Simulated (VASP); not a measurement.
# Magnetic order in a calculation of LuCrO₄

LuCrO₄ in the tetragonal space group I4₁/amd. Collinear spins, PBEsol+U in VASP. Arrows show the moments; their direction in space is only a way to draw them. Other atoms are drawn small. Thin lines mark a cell that repeats in the calculation.

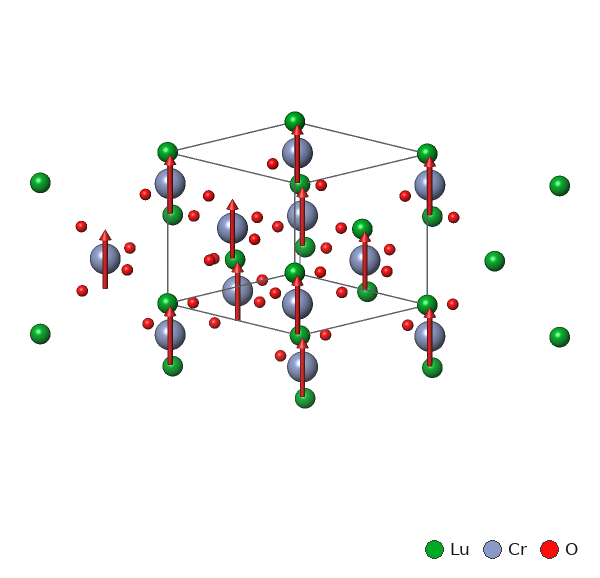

The Cr atoms carry 0.91 μB each, as VASP attributes them to the atoms. All Cr moments point the same way: the order is ferromagnetic. One run doesn't tell whether another order has a lower energy.

The run (VASP, SCF, PBEsol+U, spin-polarised, LuCrO4, 12 atoms, k-mesh 4×4×4, cutoff 480 eV) took 2.3 min on 2 MPI ranks of AMD EPYC 7R43 (Zen 3), shared host.
